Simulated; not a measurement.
# SiH$_{3}$: geometry relaxation

System: SiH$_{3}$, multiplicity 2.
Method: UKS PBE0-D4/def2-TZVP.

Figures and captions count atoms from 1; the log counts them from 0 in places.

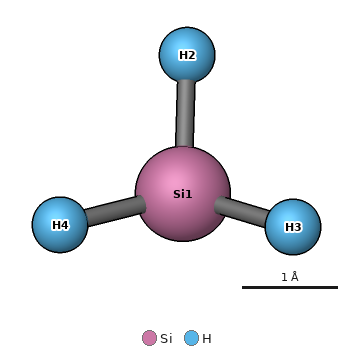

**Figure 1.** The starting structure (ball-and-stick view, seen at a tilt; atoms are numbered from 1 in the order of the input). Bond lengths as drawn: H–Si 1.48 to 1.49 Å.

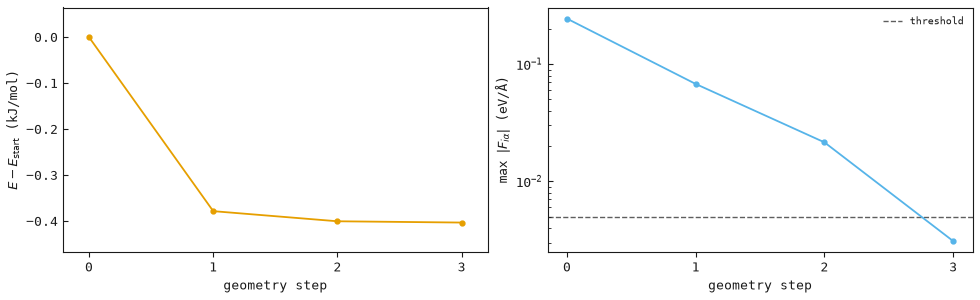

**Figure 2.** Progress of the relaxation, step by step (the first geometry is step 0 here and step 1 in the log).

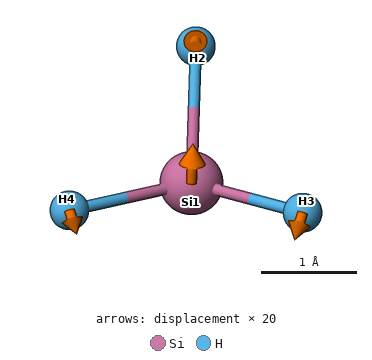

**Figure 3.** The starting structure with the displacements as orange arrows, magnified 20 times (ball-and-stick view, seen at a tilt). The two geometries are laid on each other by the best rigid fit. After 3 geometry steps the energy has fallen by 0.40 kJ/mol. The largest force component goes from 0.25 to 0.0031 eV/Å. The atom that moves furthest after the best rigid fit is Si1 (0.023 Å). By element the largest moves are Si 0.023 Å, H 0.017 Å. Distances before and after: Si1–H2 1.494 → 1.486 Å. (Atoms are counted from 1 in the order of the input.)

The input that produced these results follows, with the program's output.

## Input
```yaml
crystal:
  periodic: [false, false, false]
  atoms:
    - {symbol: Si, position_ang: [1.602082, 0.935078, -0.683841]}
    - {symbol: H, position_ang: [3.034832, 1.355904, -0.719601]}
    - {symbol: H, position_ang: [0.938038, 1.555853, 0.490964]}
    - {symbol: H, position_ang: [0.940901, 1.314066, -1.957798]}
basis:
  gaussian: {orbitals: def2-TZVP}
magnetization: {spin_polarized: true, initial_magnetization: 1}
hamiltonian: {xc: pbe0, dispersion: d4}
relax: {f_tol: 0.005, max_steps: 200}
```

Command:
```bash
dft run in.yaml --threads 4 --pin off --events-out ev --progress --plain --max-ram 9574MiB
```

## The program's output
```
Functional definition: PBE0
  name "PBE0"
  cite "Adamo & Barone, J. Chem. Phys. 110, 6158 (1999) doi:10.1063/1.478522"
  cite "Perdew, Burke & Ernzerhof, Phys. Rev. Lett. 77, 3865 (1996) doi:10.1103/PhysRevLett.77.3865"
  parent pbe
  parameter a = 0.25
  parameter kappa = 0.804
  parameter beta = 0.06672455060314922
  exchange = (1 - a)*pbe_x(kappa = kappa, mu = beta*pi^2/3) + a*exact_x
  correlation = pbe_c(beta = beta)
400 factors; their error is unknown
mean field evaluation 1: about -7921.0812 eV, gradient 6.5e0 eV
mean field evaluation 2: about -7921.3879 eV, gradient 2.5e0 eV
mean field evaluation 4: about -7921.4343 eV, gradient 8.5e-2 eV
mean field evaluation 8: about -7921.4675 eV, gradient 2.3e-3 eV
mean field -7921.46754362 eV, -291.1085628647 hartree, gradient 2.6e-5 eV, S^2 0.752873; 0 other end points of the search recorded, 0 dependent functions left out
the calculation of the forces begins
reference -7921.46756991 eV, -291.1085638305 hartree; 9, 8 occupied and 46, 47 virtual orbitals, 400 factors
relax step   1: F+E_penalty+E_count = -7921.49558389 eV  Δ(F+E_penalty+E_count) = +0.000e0 eV  max|allowed force component| = 2.452e-1 eV/Å  Δτ_max = 0.0000 Å  (22 SCF iters, accepted)
these checks for a lower state are left out or cut short: starts, cluster_reference, orbital_swaps, neighbouring_geometries, increment
400 factors; their error is unknown
mean field evaluation 16: about -7921.4385 eV, gradient 3.4e-3 eV
mean field -7921.47148670 eV, -291.1087077698 hartree, gradient 4.7e-5 eV, S^2 0.753022; 0 other end points of the search recorded, 0 dependent functions left out
the calculation of the forces begins
reference -7921.47151318 eV, -291.1087087431 hartree; 9, 8 occupied and 46, 47 virtual orbitals, 400 factors
relax step   2: F+E_penalty+E_count = -7921.49950516 eV  Δ(F+E_penalty+E_count) = -3.921e-3 eV  max|allowed force component| = 6.784e-2 eV/Å  Δτ_max = 0.0264 Å  (25 SCF iters, accepted)
these checks for a lower state are left out or cut short: starts, cluster_reference, orbital_swaps, neighbouring_geometries, increment
400 factors; their error is unknown
mean field -7921.47171125 eV, -291.1087160222 hartree, gradient 1.9e-5 eV, S^2 0.752989; 0 other end points of the search recorded, 0 dependent functions left out
the calculation of the forces begins
reference -7921.47173771 eV, -291.1087169943 hartree; 9, 8 occupied and 46, 47 virtual orbitals, 400 factors
relax step   3: F+E_penalty+E_count = -7921.49973334 eV  Δ(F+E_penalty+E_count) = -2.282e-4 eV  max|allowed force component| = 2.152e-2 eV/Å  Δτ_max = 0.0059 Å  (21 SCF iters, accepted)
these checks for a lower state are left out or cut short: starts, cluster_reference, orbital_swaps, neighbouring_geometries, increment
400 factors; their error is unknown
mean field -7921.47174143 eV, -291.1087171312 hartree, gradient 5.0e-5 eV, S^2 0.752996; 0 other end points of the search recorded, 0 dependent functions left out
the calculation of the forces begins
reference -7921.47176789 eV, -291.1087181036 hartree; 9, 8 occupied and 46, 47 virtual orbitals, 400 factors
relax step   4: F+E_penalty+E_count = -7921.49976177 eV  Δ(F+E_penalty+E_count) = -2.844e-5 eV  max|allowed force component| = 3.086e-3 eV/Å  Δτ_max = 0.0012 Å  (19 SCF iters, accepted)
400 factors; their error is unknown
mean field evaluation 32: about -7921.0995 eV, gradient 6.4e0 eV
mean field -7921.47174143 eV, -291.1087171312 hartree, gradient 5.0e-5 eV, S^2 0.752996; 1 other end points of the search recorded, 0 dependent functions left out
the calculation of the forces begins
reference -7921.47176789 eV, -291.1087181036 hartree; 9, 8 occupied and 46, 47 virtual orbitals, 400 factors
Total energy: -7921.49978823 eV, -291.1097478322 hartree
Atom 0 at     1.615462     0.953844    -0.684430 Å, force    -0.001469     0.003086    -0.000414 eV/Å
Atom 1 at     3.048403     1.346049    -0.720216 Å, force    -0.001474    -0.000613     0.000097 eV/Å
Atom 2 at     0.923526     1.550804     0.487520 Å, force     0.001480    -0.001397    -0.001668 eV/Å
Atom 3 at     0.928462     1.310204    -1.953150 Å, force     0.001464    -0.001076     0.001985 eV/Å
Dipole moment:    -0.000211    -0.006787     0.000674 e Å
```

## Trajectory as extended XYZ (Å, eV, eV/Å), 4 frames, from step=1 to step=4
```
4
Properties=species:S:1:pos:R:3:forces:R:3 step=1 energy=-7921.49558
Si    1.6021    0.9351   -0.6838    0.2452   0.1520   0.0088
H     3.0348    1.3559   -0.7196   -0.0831  -0.1035   0.0019
H     0.9380    1.5559    0.4910   -0.0816  -0.0280   0.0004
H     0.9409    1.3141   -1.9578   -0.0805  -0.0205  -0.0110
4
Properties=species:S:1:pos:R:3:forces:R:3 step=2 energy=-7921.49950
Si    1.6164    0.9572   -0.6847    0.0284  -0.0008   0.0038
H     3.0542    1.3445   -0.7205   -0.0678  -0.0031   0.0018
H     0.9198    1.5499    0.4879    0.0222   0.0000  -0.0142
H     0.9254    1.3093   -1.9530    0.0173   0.0038   0.0086
4
Properties=species:S:1:pos:R:3:forces:R:3 step=3 energy=-7921.49973
Si    1.6153    0.9527   -0.6843   -0.0008   0.0215  -0.0021
H     3.0486    1.3465   -0.7202   -0.0131  -0.0063   0.0006
H     0.9235    1.5512    0.4880    0.0070  -0.0089  -0.0126
H     0.9284    1.3105   -1.9537    0.0070  -0.0063   0.0141
4
Properties=species:S:1:pos:R:3:forces:R:3 step=4 energy=-7921.49976
Si    1.6155    0.9538   -0.6844   -0.0015   0.0031  -0.0004
H     3.0484    1.3460   -0.7202   -0.0015  -0.0006   0.0001
H     0.9235    1.5508    0.4875    0.0015  -0.0014  -0.0017
H     0.9285    1.3102   -1.9531    0.0015  -0.0011   0.0020
```

## Summary

```csv
quantity,value
outcome,converged
total energy,−7921.4998 eV
mean-field energy,−7921.4718 eV
dispersion energy,−0.0280 eV
⟨S²⟩,0.753
SCF solution under orbital rotations,stable
largest force (length of the vector) at the end,0.003 eV/Å
dipole moment,0.03 D
hardware,"4 threads of AMD EPYC, 31 GiB of memory available, shared host"
wall time,1.5 s (CPU time 4.6 s)
peak memory,0.43 GiB
```
